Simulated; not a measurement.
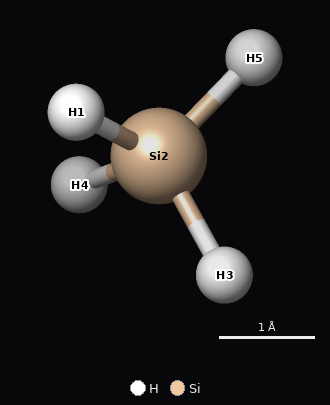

Fig. 1: The input geometry (ball-and-stick view, seen at a tilt; atoms are numbered from 1 in the order of the input).

# Geometry relaxation, with input and output: SiH4

System: SiH4.
Method: RKS PBE0-D4/def2-TZVP.

Figures and captions count atoms from 1; the log counts them from 0 in places.

**The input**
```yaml
crystal:
  periodic: [false, false, false]
  atoms:
    - {symbol: H, position_ang: [1.785503, -0.653774, -0.858689]}
    - {symbol: Si, position_ang: [1.214638, -1.684501, 0.040613]}
    - {symbol: H, position_ang: [2.278392, -2.641094, 0.439359]}
    - {symbol: H, position_ang: [0.703760, -1.032090, 1.279066]}
    - {symbol: H, position_ang: [0.108295, -2.411198, -0.624204]}
basis:
  gaussian: {orbitals: def2-TZVP}
hamiltonian: {xc: pbe0, dispersion: d4}
relax: {f_tol: 0.005, max_steps: 200}
```

Machine: 8 threads of Intel Xeon @ 2.50GHz, 31 GiB of memory available, shared host.

Launched with:
```bash
dft run in.yaml --threads 8 --pin off --events-out ev --progress --plain --max-ram 19148MiB
```

**Output**
```
Functional definition: PBE0
  name "PBE0"
  cite "Adamo & Barone, J. Chem. Phys. 110, 6158 (1999) doi:10.1063/1.478522"
  cite "Perdew, Burke & Ernzerhof, Phys. Rev. Lett. 77, 3865 (1996) doi:10.1103/PhysRevLett.77.3865"
  parent pbe
  parameter a = 0.25
  parameter kappa = 0.804
  parameter beta = 0.06672455060314922
  exchange = (1 - a)*pbe_x(kappa = kappa, mu = beta*pi^2/3) + a*exact_x
  correlation = pbe_c(beta = beta)
444 factors; their error is unknown
mean field evaluation 1: about -7938.7854 eV, gradient 8.5e0 eV
mean field evaluation 2: about -7939.0047 eV, gradient 3.9e0 eV
mean field evaluation 4: about -7939.0494 eV, gradient 8.0e-2 eV
mean field evaluation 8: about -7939.0827 eV, gradient 8.8e-4 eV
mean field -7939.08265551 eV, -291.7559062864 hartree, gradient 1.7e-5 eV, S^2 0.000000; 0 other end points of the search recorded, 0 dependent functions left out
the calculation of the forces begins
reference -7939.08268230 eV, -291.7559072709 hartree; 9, 9 occupied and 52, 52 virtual orbitals, 444 factors
relax step   1: F+E_penalty+E_count = -7939.11723736 eV  Δ(F+E_penalty+E_count) = +0.000e0 eV  max|allowed force component| = 2.894e-1 eV/Å  Δτ_max = 0.0000 Å  (18 SCF iters, accepted)
these checks for a lower state are left out or cut short: starts, cluster_reference, orbital_swaps, neighbouring_geometries, increment
444 factors; their error is unknown
mean field evaluation 16: about -7939.0852 eV, gradient 2.8e-5 eV
mean field -7939.08521693 eV, -291.7560004171 hartree, gradient 2.8e-5 eV, S^2 0.000000; 0 other end points of the search recorded, 0 dependent functions left out
the calculation of the forces begins
reference -7939.08524379 eV, -291.7560014042 hartree; 9, 9 occupied and 52, 52 virtual orbitals, 444 factors
relax step   2: F+E_penalty+E_count = -7939.11979868 eV  Δ(F+E_penalty+E_count) = -2.561e-3 eV  max|allowed force component| = 2.555e-2 eV/Å  Δτ_max = 0.0171 Å  (19 SCF iters, accepted)
these checks for a lower state are left out or cut short: starts, cluster_reference, orbital_swaps, neighbouring_geometries, increment
444 factors; their error is unknown
mean field -7939.08532164 eV, -291.7560042648 hartree, gradient 9.3e-6 eV, S^2 0.000000; 0 other end points of the search recorded, 0 dependent functions left out
the calculation of the forces begins
reference -7939.08534847 eV, -291.7560052511 hartree; 9, 9 occupied and 52, 52 virtual orbitals, 444 factors
relax step   3: F+E_penalty+E_count = -7939.11990092 eV  Δ(F+E_penalty+E_count) = -1.022e-4 eV  max|allowed force component| = 2.147e-2 eV/Å  Δτ_max = 0.0056 Å  (18 SCF iters, accepted)
these checks for a lower state are left out or cut short: starts, cluster_reference, orbital_swaps, neighbouring_geometries, increment
444 factors; their error is unknown
mean field -7939.08539403 eV, -291.7560069251 hartree, gradient 6.0e-5 eV, S^2 0.000000; 0 other end points of the search recorded, 0 dependent functions left out
the calculation of the forces begins
reference -7939.08542087 eV, -291.7560079116 hartree; 9, 9 occupied and 52, 52 virtual orbitals, 444 factors
relax step   4: F+E_penalty+E_count = -7939.11997541 eV  Δ(F+E_penalty+E_count) = -7.449e-5 eV  max|allowed force component| = 6.584e-4 eV/Å  Δτ_max = 0.0014 Å  (15 SCF iters, accepted)
444 factors; their error is unknown
mean field evaluation 32: about -7939.0522 eV, gradient 7.9e-2 eV
```

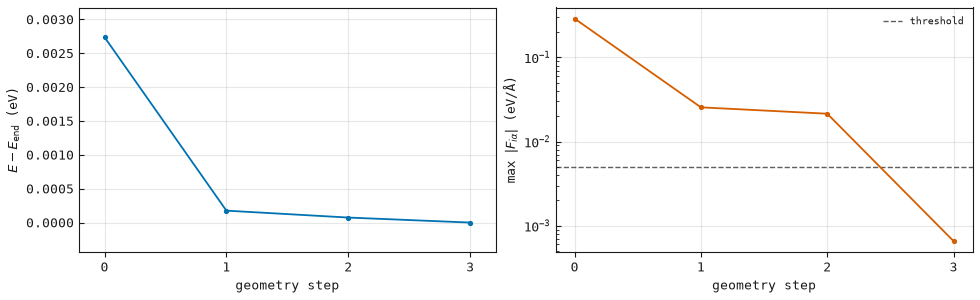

Fig. 2: Progress of the relaxation, step by step (the first geometry is step 0 here and step 1 in the log).

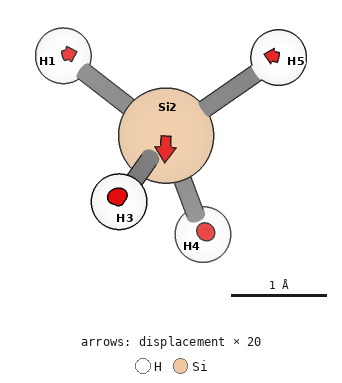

Fig. 3: The starting structure with the displacements as red arrows, magnified 20 times (ball-and-stick view, seen at a tilt). The two geometries are laid on each other by the best rigid fit. The atom that moves furthest after the best rigid fit is Si2 (0.015 Å). By element the largest moves are Si 0.015 Å, H 0.013 Å. The energy falls by 0.003 eV in 3 geometry steps. The largest force component goes from 0.29 to 0.00066 eV/Å. (Atoms are counted from 1 in the order of the input.)

```
mean field -7939.08539403 eV, -291.7560069251 hartree, gradient 6.0e-5 eV, S^2 0.000000; 1 other end points of the search recorded, 0 dependent functions left out
the calculation of the forces begins
reference -7939.08542087 eV, -291.7560079116 hartree; 9, 9 occupied and 52, 52 virtual orbitals, 444 factors
Total energy: -7939.12000225 eV, -291.7572787540 hartree
Atom 0 at     1.779162    -0.659005    -0.860107 Å, force     0.000313     0.000431    -0.000512 eV/Å
Atom 1 at     1.218129    -1.684548     0.055224 Å, force    -0.000091     0.000331     0.000658 eV/Å
Atom 2 at     2.282951    -2.648866     0.430228 Å, force     0.000257    -0.000214     0.000179 eV/Å
Atom 3 at     0.695691    -1.023844     1.277918 Å, force     0.000099    -0.000113     0.000106 eV/Å
Atom 4 at     0.114655    -2.406395    -0.627118 Å, force    -0.000577    -0.000436    -0.000432 eV/Å
Dipole moment:     0.000012    -0.000017    -0.000007 e Å
```

**Trajectory as extended XYZ (Å, eV, eV/Å), 4 frames, from step=1 to step=4**
```
5
Properties=species:S:1:pos:R:3:forces:R:3 step=1 energy=-7939.11724
H     1.7855   -0.6538   -0.8587   -0.0155   0.0076  -0.0595
Si    1.2146   -1.6845    0.0406    0.0446   0.0296   0.2894
H     2.2784   -2.6411    0.4394    0.0049  -0.0240  -0.0650
H     0.7038   -1.0321    1.2791   -0.0096  -0.0047  -0.0995
H     0.1083   -2.4112   -0.6242   -0.0243  -0.0086  -0.0655
5
Properties=species:S:1:pos:R:3:forces:R:3 step=2 energy=-7939.11980
H     1.7775   -0.6610   -0.8601    0.0122   0.0152  -0.0037
Si    1.2188   -1.6849    0.0572   -0.0030   0.0109   0.0207
H     2.2845   -2.6512    0.4274   -0.0118   0.0146   0.0115
H     0.6927   -1.0208    1.2790    0.0232  -0.0256  -0.0253
H     0.1171   -2.4048   -0.6274   -0.0206  -0.0151  -0.0032
5
Properties=species:S:1:pos:R:3:forces:R:3 step=3 energy=-7939.11990
H     1.7786   -0.6600   -0.8593    0.0101   0.0185  -0.0159
Si    1.2181   -1.6845    0.0553    0.0000  -0.0004  -0.0005
H     2.2819   -2.6479    0.4299    0.0188  -0.0170   0.0068
H     0.6962   -1.0245    1.2769   -0.0092   0.0117   0.0215
H     0.1157   -2.4057   -0.6266   -0.0198  -0.0129  -0.0117
5
Properties=species:S:1:pos:R:3:forces:R:3 step=4 energy=-7939.11997
H     1.7792   -0.6590   -0.8601    0.0003   0.0004  -0.0005
Si    1.2181   -1.6845    0.0552   -0.0001   0.0003   0.0007
H     2.2830   -2.6489    0.4302    0.0003  -0.0002   0.0002
H     0.6957   -1.0238    1.2779    0.0001  -0.0001   0.0001
H     0.1147   -2.4064   -0.6271   -0.0006  -0.0004  -0.0004
```

**Results in brief**

| quantity | value |
| --- | --- |
| outcome | converged |
| total energy | −7939.1200 eV |
| mean-field energy | −7939.0854 eV |
| dispersion energy | −0.0346 eV |
| SCF solution under orbital rotations | stable |
| largest force (length of the vector) at the end | 0.001 eV/Å |
| dipole moment | 0.00 D |
| wall time | 0.95 s (CPU time 4.8 s) |
| peak memory | 0.53 GiB |
